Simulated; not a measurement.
The calculation's input:

```
crystal:
  lattice:
    - [0.0, 3.0393308489, 3.0393308489]
    - [3.0393308489, 0.0, 3.0393308489]
    - [3.0393308489, 3.0393308489, 0.0]
  atoms:
    - { symbol: Lu, position: [0.0, 0.0, 0.0] }
    - { symbol: Sb, position: [0.5, 0.5, 0.5] }
hamiltonian:
  xc: pbe
  pseudopotentials: { kind: paw }
kpoints:
  mp_grid: { grid: [8, 8, 8] }
scf:
  occupations: { method: gaussian, width: 0.028 }
output:
  forces: true
  stress: true
  eigenvalues: true
  write_density: true
  write_potential: true
  elf: true
  volumetric_format: npy
```

Command:

```sh
dft run input.yaml --threads 2 --pin off --max-ram 5632MiB --backend cpu --events-out ev --progress --plain --runs-dir out
```

Below, planes, directions and counts refer to the conventional cell (a = 6.08 Å, b = 6.08 Å, c = 6.08 Å, α = 90.00°, β = 90.00°, γ = 90.00°).

Space group Fm-3m; a structure from a database of computed crystals, not necessarily the ambient phase.

Theory: Kohn-Sham DFT of a periodic cell, PBE, built-in PAW.

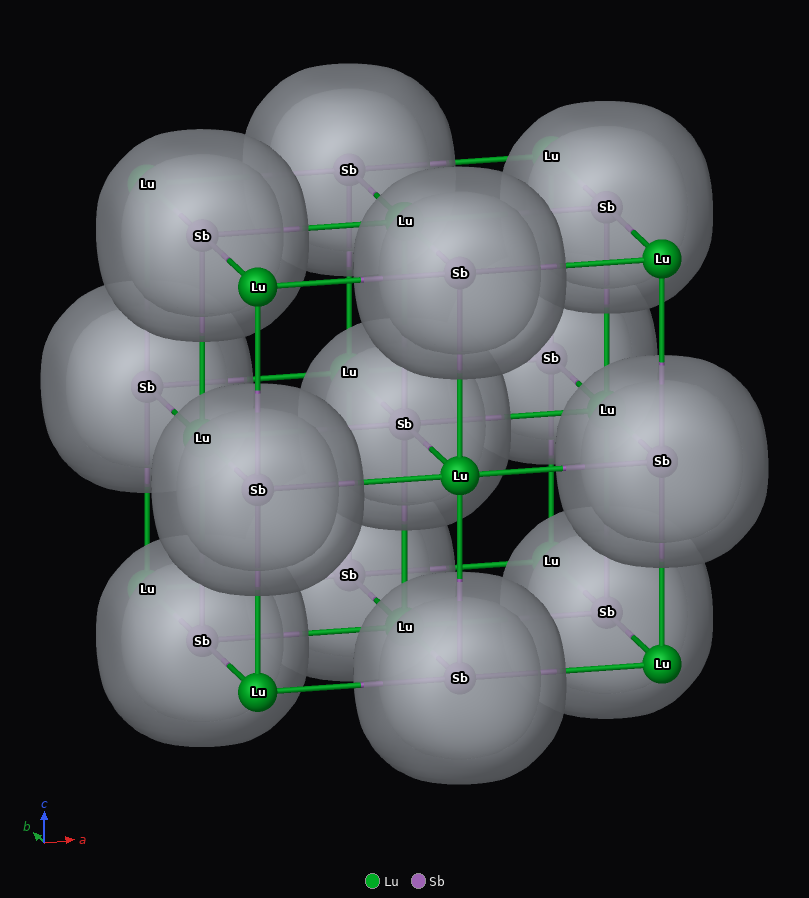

LuSb. Isosurface of the ELF at 0.55 (grey), seen slightly off an axis. Only the valence region is drawn (cores and ρ < 0.01 e/Å³ removed). Sticks mark near contacts.

### What do the ELF domains correspond to?

At this value the surface marks out four regions wrapped around Sb (the valence shell of each), counted in one cell of 8 atoms. Regions shared between cells count once. Along the contacts the grid gives the following. Lu–Sb (3.04 Å): the ELF peaks at about 0.65 in the valence shell of Sb, 1.3 Å from its nucleus, and is about 0.45 at the midpoint.

Time and hardware: the PBE single point behind this (2 atoms in its input) took 0.95 s (wall time) on 2 threads of Intel Xeon 6975P-C (Granite Rapids), with a peak memory of 0.43 GiB. The host was shared, and the program was a development build.
